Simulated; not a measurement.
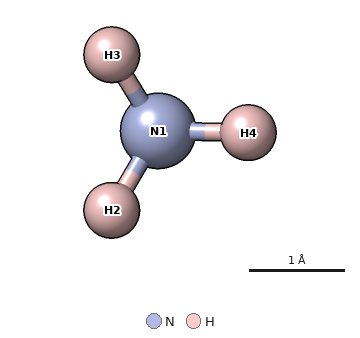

**Figure 1.** The starting structure (ball-and-stick view, seen on its broad side; atoms are numbered from 1 in the order of the input). Bond lengths as drawn: H–N 1.02 Å.

**Run report: NH₃, geometry relaxation**

- system: NH₃
- method: RKS PBE0-D4/def2-TZVP

Figures and captions count atoms from 1; the log counts them from 0 in places.

Log
```
Functional definition: PBE0
  name "PBE0"
  cite "Adamo & Barone, J. Chem. Phys. 110, 6158 (1999) doi:10.1063/1.478522"
  cite "Perdew, Burke & Ernzerhof, Phys. Rev. Lett. 77, 3865 (1996) doi:10.1103/PhysRevLett.77.3865"
  parent pbe
  parameter a = 0.25
  parameter kappa = 0.804
  parameter beta = 0.06672455060314922
  exchange = (1 - a)*pbe_x(kappa = kappa, mu = beta*pi^2/3) + a*exact_x
  correlation = pbe_c(beta = beta)
287 factors; their error is unknown
mean field evaluation 1: about -1532.4639 eV, gradient 5.4e1 eV
mean field evaluation 2: about -1527.9586 eV, gradient 6.8e1 eV
mean field evaluation 4: about -1537.7954 eV, gradient 1.3e-1 eV
mean field evaluation 8: about -1537.7937 eV, gradient 2.2e-1 eV
mean field -1537.79372548 eV, -56.5128770575 hartree, gradient 4.1e-6 eV, S^2 0.000000; 0 other end points of the search recorded, 0 dependent functions left out
the calculation of the forces begins
reference -1537.79374188 eV, -56.5128776602 hartree; 5, 5 occupied and 44, 44 virtual orbitals, 287 factors
relax step   1: F+E_penalty+E_count = -1537.80284375 eV  Δ(F+E_penalty+E_count) = +0.000e0 eV  max|allowed force component| = 3.082e-1 eV/Å  Δτ_max = 0.0000 Å  (22 SCF iters, accepted)
these checks for a lower state are left out or cut short: starts, cluster_reference, orbital_swaps, neighbouring_geometries, increment
287 factors; their error is unknown
mean field evaluation 16: about -1537.7990 eV, gradient 7.8e-1 eV
mean field -1537.79856766 eV, -56.5130550042 hartree, gradient 8.6e-6 eV, S^2 0.000000; 0 other end points of the search recorded, 0 dependent functions left out
the calculation of the forces begins
reference -1537.79858399 eV, -56.5130556044 hartree; 5, 5 occupied and 44, 44 virtual orbitals, 287 factors
relax step   2: F+E_penalty+E_count = -1537.80767214 eV  Δ(F+E_penalty+E_count) = -4.828e-3 eV  max|allowed force component| = 6.825e-2 eV/Å  Δτ_max = 0.0113 Å  (25 SCF iters, accepted)
these checks for a lower state are left out or cut short: starts, cluster_reference, orbital_swaps, neighbouring_geometries, increment
287 factors; their error is unknown
mean field -1537.79928689 eV, -56.5130814355 hartree, gradient 8.6e-6 eV, S^2 0.000000; 0 other end points of the search recorded, 0 dependent functions left out
the calculation of the forces begins
reference -1537.79930319 eV, -56.5130820343 hartree; 5, 5 occupied and 44, 44 virtual orbitals, 287 factors
relax step   3: F+E_penalty+E_count = -1537.80839788 eV  Δ(F+E_penalty+E_count) = -7.257e-4 eV  max|allowed force component| = 3.156e-2 eV/Å  Δτ_max = 0.0062 Å  (25 SCF iters, accepted)
these checks for a lower state are left out or cut short: starts, cluster_reference, orbital_swaps, neighbouring_geometries, increment
287 factors; their error is unknown
mean field evaluation 32: about -1537.7993 eV, gradient 2.2e-1 eV
mean field -1537.79931112 eV, -56.5130823260 hartree, gradient 8.6e-6 eV, S^2 0.000000; 0 other end points of the search recorded, 0 dependent functions left out
the calculation of the forces begins
reference -1537.79932741 eV, -56.5130829244 hartree; 5, 5 occupied and 44, 44 virtual orbitals, 287 factors
relax step   4: F+E_penalty+E_count = -1537.80842628 eV  Δ(F+E_penalty+E_count) = -2.841e-5 eV  max|allowed force component| = 5.180e-3 eV/Å  Δτ_max = 0.0016 Å  (25 SCF iters, accepted)
these checks for a lower state are left out or cut short: starts, cluster_reference, orbital_swaps, neighbouring_geometries, increment
287 factors; their error is unknown
mean field -1537.79931143 eV, -56.5130823371 hartree, gradient 8.6e-6 eV, S^2 0.000000; 0 other end points of the search recorded, 0 dependent functions left out
the calculation of the forces begins
reference -1537.79932771 eV, -56.5130829355 hartree; 5, 5 occupied and 44, 44 virtual orbitals, 287 factors
relax step   5: F+E_penalty+E_count = -1537.80842726 eV  Δ(F+E_penalty+E_count) = -9.757e-7 eV  max|allowed force component| = 4.619e-4 eV/Å  Δτ_max = 0.0001 Å  (25 SCF iters, accepted)
```

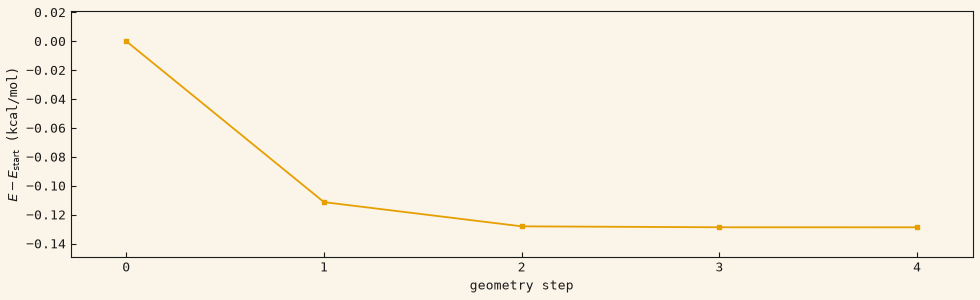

**Figure 2.** Progress of the relaxation, step by step (the first geometry is step 0 here and step 1 in the log).

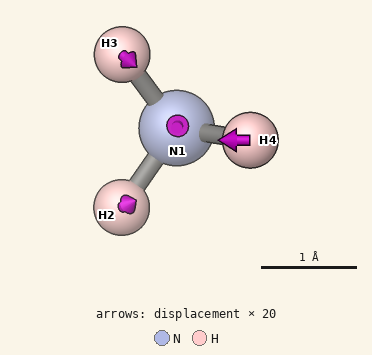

**Figure 3.** The starting structure with the displacements as pink arrows, magnified 20 times (ball-and-stick view, seen at a tilt). The two geometries are laid on each other by the best rigid fit. After 4 geometry steps the energy has fallen by 0.13 kcal/mol. Largest force component: 0.31 eV/Å at the start, 0.00046 eV/Å at the end. The atom that moves furthest after the best rigid fit is H4 (0.018 Å). Largest moves by element: H 0.018 Å, N 0.015 Å. Among the contacts that change: N1–H2 1.017 → 1.013 Å. (Atoms are counted from 1 in the order of the input.)

```
287 factors; their error is unknown
mean field -1537.79931143 eV, -56.5130823371 hartree, gradient 8.6e-6 eV, S^2 0.000000; 1 other end points of the search recorded, 0 dependent functions left out
the calculation of the forces begins
reference -1537.79932771 eV, -56.5130829355 hartree; 5, 5 occupied and 44, 44 virtual orbitals, 287 factors
Total energy: -1537.80844354 eV, -56.5134179362 hartree
Atom 0 at    -0.112401     0.791580    -0.158328 Å, force    -0.000002     0.000462    -0.000082 eV/Å
Atom 1 at     0.482888     1.025504    -0.943327 Å, force    -0.000140    -0.000121     0.000192 eV/Å
Atom 2 at     0.234342     1.306861     0.641402 Å, force    -0.000083    -0.000186    -0.000172 eV/Å
Atom 3 at    -1.035053     1.152717    -0.367152 Å, force     0.000224    -0.000154     0.000063 eV/Å
Dipole moment:     0.006063     0.347321    -0.060714 e Å
```

Trajectory as extended XYZ (Å, eV, eV/Å), 5 frames, from step=1 to step=5
```
4
Properties=species:S:1:pos:R:3:forces:R:3 step=1 energy=-1537.80284
N    -0.1160    0.8059   -0.1614    0.0946   0.0283   0.0101
H     0.4937    1.0204   -0.9464   -0.2293   0.0088   0.1503
H     0.2435    1.3036    0.6491   -0.1735  -0.0545  -0.2056
H    -1.0515    1.1468   -0.3687    0.3082   0.0174   0.0452
4
Properties=species:S:1:pos:R:3:forces:R:3 step=2 energy=-1537.80767
N    -0.1141    0.7990   -0.1599    0.0601  -0.0683   0.0217
H     0.4867    1.0231   -0.9436   -0.0542   0.0174   0.0054
H     0.2378    1.3049    0.6435   -0.0491   0.0116  -0.0269
H    -1.0406    1.1497   -0.3675    0.0432   0.0393  -0.0002
4
Properties=species:S:1:pos:R:3:forces:R:3 step=3 energy=-1537.80840
N    -0.1124    0.7932   -0.1586   -0.0005  -0.0316   0.0055
H     0.4831    1.0249   -0.9435    0.0066   0.0090  -0.0100
H     0.2345    1.3064    0.6418    0.0038   0.0121   0.0079
H    -1.0354    1.1522   -0.3671   -0.0099   0.0104  -0.0034
4
Properties=species:S:1:pos:R:3:forces:R:3 step=4 energy=-1537.80843
N    -0.1124    0.7916   -0.1583    0.0000  -0.0043   0.0008
H     0.4828    1.0255   -0.9432    0.0033   0.0007  -0.0042
H     0.2343    1.3068    0.6413    0.0019   0.0022   0.0045
H    -1.0349    1.1527   -0.3671   -0.0052   0.0014  -0.0011
4
Properties=species:S:1:pos:R:3:forces:R:3 step=5 energy=-1537.80843
N    -0.1124    0.7916   -0.1583    0.0000   0.0005  -0.0001
H     0.4829    1.0255   -0.9433   -0.0001  -0.0001   0.0002
H     0.2343    1.3069    0.6414   -0.0001  -0.0002  -0.0002
H    -1.0351    1.1527   -0.3672    0.0002  -0.0002   0.0001
```

The run was set up as follows.

Input
```yaml
crystal:
  periodic: [false, false, false]
  atoms:
    - {symbol: N, position_ang: [-0.115965, 0.805909, -0.161436]}
    - {symbol: H, position_ang: [0.493734, 1.020356, -0.946434]}
    - {symbol: H, position_ang: [0.243482, 1.303639, 0.649129]}
    - {symbol: H, position_ang: [-1.051474, 1.146758, -0.368664]}
basis:
  gaussian: {orbitals: def2-TZVP}
hamiltonian: {xc: pbe0, dispersion: d4}
relax: {f_tol: 0.005, max_steps: 200}
```

Launched with:
```bash
dft run in.yaml --threads 4 --pin off --events-out ev --progress --plain --max-ram 9574MiB
```

Key numbers

```json
{"quantity": "outcome", "value": "converged"}
{"quantity": "total energy", "value": "−1537.8084 eV"}
{"quantity": "mean-field energy", "value": "−1537.7993 eV"}
{"quantity": "dispersion energy", "value": "−0.0091 eV"}
{"quantity": "SCF solution under orbital rotations", "value": "stable"}
{"quantity": "largest force (length of the vector) at the end", "value": "under 0.001 eV/Å"}
{"quantity": "dipole moment", "value": "1.69 D"}
{"quantity": "hardware", "value": "4 threads of Intel Xeon, 31 GiB of memory available, shared host"}
{"quantity": "wall time", "value": "0.55 s (CPU time 1.4 s)"}
{"quantity": "peak memory", "value": "0.39 GiB"}
```
